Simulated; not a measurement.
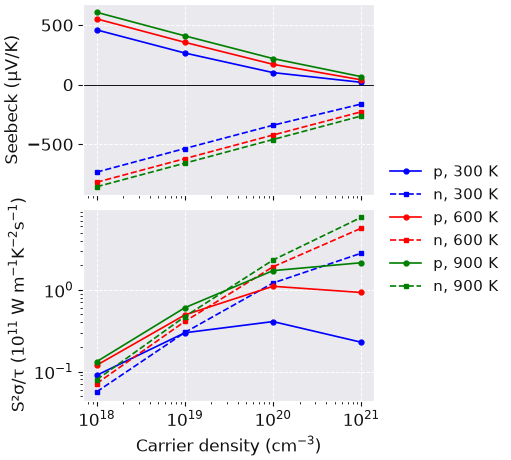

Seebeck coefficient and power factor over the relaxation time against doping (rigid bands, constant relaxation time, mean of three directions).

Calculation on LiNbO₂, space group P6_3/mmc, 8 atoms in the cell; a = 2.87 Å, b = 2.87 Å, c = 10.23 Å, α = 90.00°, β = 90.00°, γ = 120.00°.

Method: DFT LDA, scalar-relativistic, plane waves, PAW, no spin polarisation, 12×12×4 k mesh.

**What are the Seebeck coefficients at 300 K and 10¹⁹ cm⁻³, and what do they say about the bands?**

At 300 K and 10¹⁹ cm⁻³ the Seebeck coefficient is 266 μV/K for holes and −535 μV/K for electrons; the larger size for electrons shows the larger density-of-states mass of the conduction band.

**How does the Seebeck coefficient move with doping and temperature?**

At 300 K it goes from 460 to 20 μV/K for holes and from −733 to −162 μV/K for electrons between 10¹⁸ cm⁻³ and 10²¹ cm⁻³, so its size falls as carriers are added. At 10¹⁹ cm⁻³ the hole value goes from 266 to 410 μV/K on heating to 900 K.

**Which case has the largest power factor over τ?**

The largest power factor over τ is for n type at 10²¹ cm⁻³ and 900 K, about 7.7 × 10¹¹ W m⁻¹ K⁻² s⁻¹.

The bands are interpolated from a finite k mesh, so the values are approximate.

The LDA single point behind this (8 atoms in its input) took 8.9 min (wall time) on 2 threads of Intel Xeon 6975P-C (Granite Rapids), with a peak memory of 1.6 GiB. The command was `dft run input.yaml --threads 2 --pin off --max-ram 6144MiB --backend cpu --events-out ev --progress --plain --runs-dir out`. The host was shared with other jobs. The program was a development build.
